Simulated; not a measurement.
# Charge state −1 of Co_C in C (Fd-3m), part 2 of 2

How does the lattice of C (Fd-3m) respond to Co_C at charge −1, and which states lie at the filling edge? The model is a cell of 128 host atoms with 1 C taken out and 1 Co put in.

Plane-wave PAW DFT, PBEsol; relaxation and single points of a defect supercell at fixed charge in a uniform background.

So far: Set-up; Relaxing the atoms, PBEsol.

## (3) Single point

Level of this step: plane-wave PAW DFT, PBEsol; single point of a charged defect supercell on the structure relaxed with PBEsol; PAW set soft_1.

Defect states can disperse in a cell of this size, so the energy is taken again at a 2×2×2 shifted mesh, on the relaxed structure. This run also reports how far each state near the gap is spread.

The sampling is now a 2×2×2 shifted mesh.

Contents of qm1.point/input.yaml:

```yaml
crystal:
  checkpoint: "../qm1.relax.run"
  host: checkpoint
total_charge: -1
basis:
  ecutwfc: 420
  xc_grid: 2
hamiltonian:
  xc: pbesol
  pseudopotentials: { kind: paw, paw: { folder: soft_1 }, xc_functional: pbe }
kpoints:
  mp_grid: { grid: [2, 2, 2], shift: [0.5, 0.5, 0.5] }
scf:
  occupations: { method: fermi_dirac, width: 0.01 }
  max_iter: 80
output:
  forces: true
  eigenvalues: true
  charged_corrections:
    epsilon: 5.87
    static_epsilon: 5.87
    defect_position: [0.5, 0.5, 0.5]
  eigenstates: { localisation: true }
  populations: true
  band_densities: [{ bands: [v1, v1] }, { bands: [c1, c1] }]
  write_density: true
  write_potential: true
  volumetric_format: npy
checkpoint:
  read: "../qm1.relax.run"
  write: "../qm1.point.run"
  compress: false
  write_wavefunctions: false
  write_every: 100000
```

Command:

```sh
dft run input.yaml --threads 4 --pin off --max-ram 15073MiB --backend cpu --events-out ev --progress --plain --runs-dir out
```

Numbers of over 12 decimals in the logs are rounded to 6 here.

The program printed:

```text
[...]
Warning: at least one further symmetry operation maps every atom of the structure, as the run holds it, onto an atom to within 3.31e-5 (fractional), and is not used: no operation is sought that the atoms, as the run holds them, miss by more than 2.00e-5, [...]
crystal.checkpoint: the structure is that of <dir>, a `relax` run, at its step 28: its result, under pbesol at a charge of -1 e; 128 atoms read, 0 with a starting moment; crystal.structure_sha256 for this input is
[...]
Crystal: 128 atoms, lattice volume = 718.100 Å³
Basis set: ecut = 420 eV, 14163 PW (Γ), exchange–correlation on 144×144×144 points (8 copies of the dense FFT grid, shifted against one another)
Bands: 391, of which v1, the nominal top of the filled ones, is band 263 counted from 1 (262 counted from 0)
Symmetry: 1 space group operations
[...]
k-points: 4 of 8 (time reversal used)
[...]
Stability of the state it starts from, as read at its close in the unpolarized treatment: not read negative (Ritz values of 1 − χ₀K, real part plus size of imaginary part, from 1.2 to 2.9, by its mixing steps under no symmetry)
[...]
iter 1 solved again at ethr=1.64e-5 eV; its pass at ethr=3.10e-3 eV (dr2=8.65e-2 eV) is discarded
[...]
SCF iter   7: F=-36396.626406 eV  HF=-36396.626406 eV  |F-HF|=5.62e-9  |Δ(HF+E_count)|=   2.94e-8  Δρ=1.34e-6  dr2=8.65e-9  ethr=1.90e-11  ⟨swp⟩=10.2  Hψ=8118  notcnv=0
SCF 1 converged in 7 iterations: F = -36396.626406 eV  dr2 = 8.65e-9
[...]
SCF converged after 7 iterations
Free energy (F): -36396.626406 eV
[...]
Internal energy: -36396.626406 eV  (E = F + TS)
E sigma→0 (E₀):  -36396.626406 eV
Entropy (-TS):   -0.000000 eV (-0.000 meV/atom)
Fermi energy:    16.692634 eV
[...]
--- Forces (eV/Å), atoms counted from 1 ---
  atom   1  C      0.03811111     0.03810140     0.03398989
  atom   2  C     -0.03748958    -0.03795285    -0.03323401
  [... 50 atoms left out ...]
  atom  53  C      0.01838739     0.05186847     0.05258770
  atom  54  C      0.04541275     0.19422370     0.05142920
  atom  55  C      0.09137644    -0.14767387    -0.03816467
  [... 21 atoms left out ...]
  atom  77  C      0.05174106     0.01868923     0.05163073
  atom  78  C      0.19348369     0.04494104     0.05311586
  atom  79  C     -0.14703080     0.09257992    -0.04072552
  [... 4 atoms left out ...]
  atom  84  C     -0.05249070    -0.05491753     0.27086131
  atom  85  Co    -0.01503130    -0.01470798     0.19523489
  atom  86  C     -0.11494734    -0.11436461    -0.45543178
  [... 22 atoms left out ...]
  atom 109  C     -0.04345090     0.09521463    -0.12686435
  [... 19 atoms left out ...]
  max |Σ_I F_I| component: 5.65e-6 eV/Å
--- Charged-cell corrections in eV (Makov–Payne, q = -1.000 e, ε = 5.870) ---
[...]
E_corr1          = +0.395605  (monopole, q²α_M/2εL)
[...]
--- Band table (eV) ---
[...]
[... further k-points left out ...]
--- Löwdin populations: 128 sites ---
  site symbol       q [e]
     0      C      3.9923
     1      C      3.9923
  [... 50 atoms left out ...]
    52      C      3.9942
    53      C      4.1259
    54      C      3.9965
  [... 21 atoms left out ...]
    76      C      3.9941
    77      C      4.1259
    78      C      3.9965
  [... 4 atoms left out ...]
    83      C      4.2689
    84     Co     16.2254
    85      C      4.3287
  [... 22 atoms left out ...]
   108      C      4.0023
  [... 19 atoms left out ...]
  spilling = 0.003483 (of n_electrons = 526.000000)
--- Band densities, each state counted as filled ---
  window                                       electrons  max residual (eV)  cut levels
  bands: [v1, v1]                               2.000000            6.2e-10           0
  bands: [c1, c1]                               2.000000             9.0e-5           0
```

Elapsed: 2.6 min, on 4 threads of Arm Neoverse V1, shared host; peak memory 5.1 GiB.

The column dr2 measures how far the density is from self-consistency, as an energy; F and HF (Harris–Foulkes) agree once it is small.

Under PBEsol at a 2×2×2 shifted mesh the largest force component on this structure is 0.46 eV/Å, so it isn't at rest in these settings.

From eigenstates.tsv, first k-point; energies on the run's zero. The participation number counts the atoms that a state is spread over, of 128; bands count from 0.

```csv
spin,band,energy (eV),occupation,participation,largest share on,share
both,257,13.198,2.00,16.9,Co85,0.21
both,258,13.374,2.00,112.1,Co85,0.04
both,259,13.400,2.00,35.1,Co85,0.15
both,260,14.271,2.00,1.6,Co85,0.78
both,261,14.464,2.00,1.7,Co85,0.77
both,262,16.503,2.00,5.3,Co85,0.39
both,263,17.141,0.00,6.0,Co85,0.37
both,264,17.300,0.00,7.3,Co85,0.34
both,265,18.198,0.00,121.2,C126,0.01
both,266,18.232,0.00,115.5,C125,0.01
both,267,18.261,0.00,115.7,C43,0.02
```

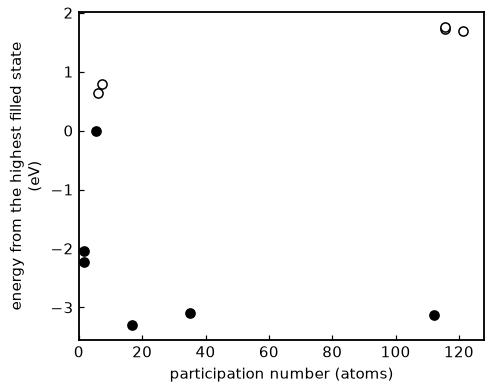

States next to the filling edge at the first k-point: energy against spread. Filled marks are occupied, open marks empty.

Under PBEsol at the first k-point of a 2×2×2 shifted mesh, the highest filled state is spread over 5 of 128 atoms, and the lowest empty one, 0.64 eV above it, is spread over 6 of 128 atoms.

Valence electrons by atom (Löwdin), nearest atoms first, with the excess over far atoms of the same element, which can also hold differences between inequivalent host sites (the log counts sites from 0):

```csv
atom,distance from the centre (Å),electrons,excess
Co85,0.21,16.225,-
C78,1.63,4.126,0.133
C54,1.63,4.126,0.133
C84,1.77,4.269,0.276
C86,1.86,4.329,0.336
C79,2.51,3.997,0.004
C55,2.51,3.997,0.004
C77,2.52,3.994,0.002
```

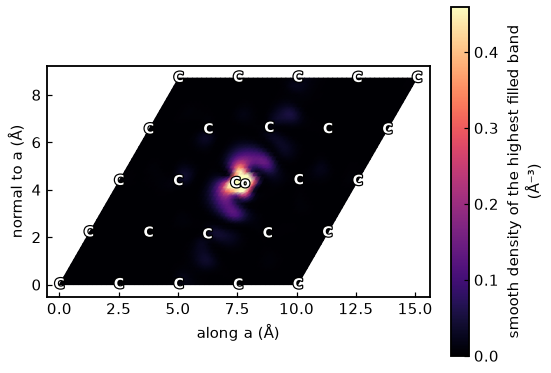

Smooth density of the highest filled band in the ac plane at fractional y = 0.500, through the centre, with atoms of C and Co within 0.45 Å of it.

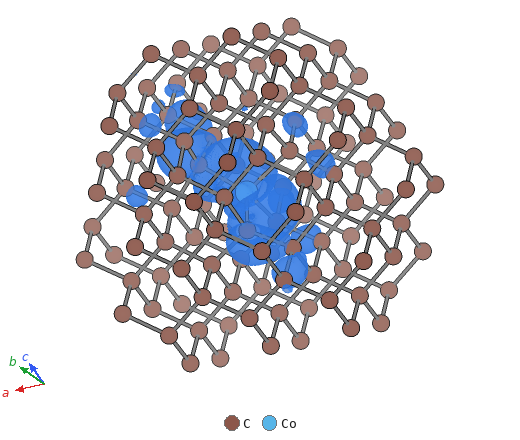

Surface of smooth density of the highest filled band = 0.021 Å⁻³, which holds about 70 % of the integral of its size. Atoms within 5.5 Å of the centre are drawn.

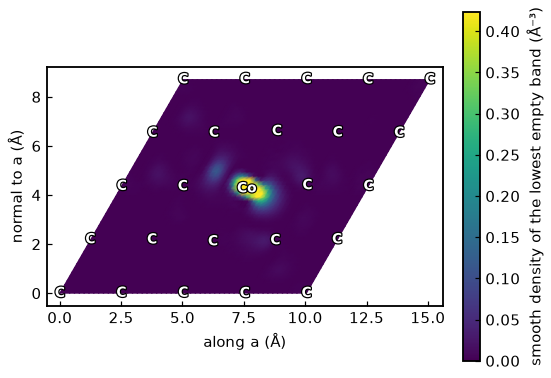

Smooth density of the lowest empty band in the ac plane at fractional y = 0.500, through the centre, with atoms of C and Co within 0.45 Å of it.

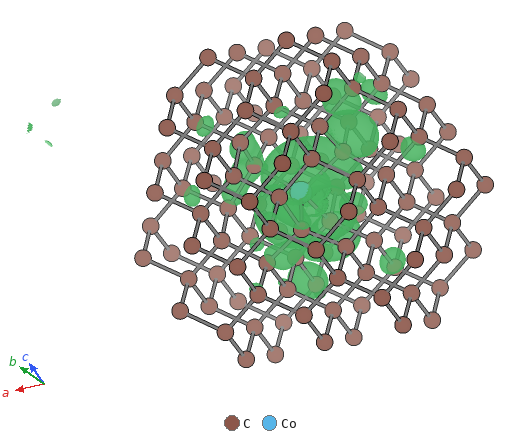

Surface of smooth density of the lowest empty band = 0.015 Å⁻³, which holds about 70 % of the integral of its size. Atoms within 5.5 Å of the centre are drawn.

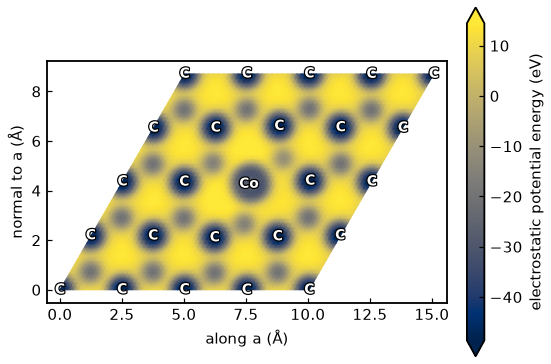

Electrostatic potential energy in the ac plane at fractional y = 0.500, through the centre, with atoms of C and Co within 0.45 Å of it. With pseudopotentials it is smooth inside the atoms' cores, unlike the true potential.

## (4) Outcome

```
charge                                                                 : −1
total moment                                                           : none, the run has no spin polarisation
energy over the lowest state of this charge, uncorrected               : 0.08 eV
energy gained in the first finished relaxation of this state as set up : 12.15 eV, from the randomly displaced start
largest displacement from the ideal sites                              : 0.32 Å
neighbours of Co85                                                     : C 1.71, C 1.72, C 1.76, C 1.76, C 2.39, C 2.39, C 2.42, C 2.42 Å
correction by place-levels, image charge and alignment (PBEsol)        : 0.19 eV
move of Co85 off its site                                              : 0.20 Å
highest filled state at the first k-point                              : spread over 5 of 128 atoms
lowest empty state at the first k-point                                : 0.64 eV above it, spread over 6 of 128 atoms
```

What this shows: At charge −1 the cell relaxes by 12.15 eV from its start (a figure that depends in part on that start) in its first finished relaxation; after the last one (PBEsol) atoms stand up to 0.32 Å from the ideal sites; at the first k-point the highest filled state is spread over 5 of 128 atoms and the lowest empty one lies 0.64 eV above it. place-levels (PBEsol) holds charge −1 at 2 μB (lowest) and 0 μB (0.08 eV over the lowest), and puts (0/−1) at 2.93 eV above the valence top, with a gap of 4.02 eV. Another run of this charge, with another spin or start, lies 0.08 eV lower under PBEsol at a 2×2×2 shifted mesh, a margin that sampling or further relaxation can turn. The energy fell by 12.149 eV from the randomly displaced start; against the sites as typed, C86 ends farthest off, by 0.32 Å, once the mean shift is taken out. What this leaves open: PBEsol makes the gap too small and tends to spread out bound carriers; force components of up to 0.46 eV/Å remain in a run at the final settings.

[Logs are printed without paths, hosts, clocks, repeated set-up lines and the standing remarks that a program may print on its own settings, such as how far it seeks lower states.]

[Hosts, paths, dates, database ids (printed as entryN), source tags and the programs' standing remarks are cut or masked in the printed files.]

[A defect's name tells the site on which it was built; relaxed atoms can leave that site.]

[For some hosts the program warned that the k-mesh of the response run may be too coarse for force constants and the static dielectric constant; such warnings are not shown here.]
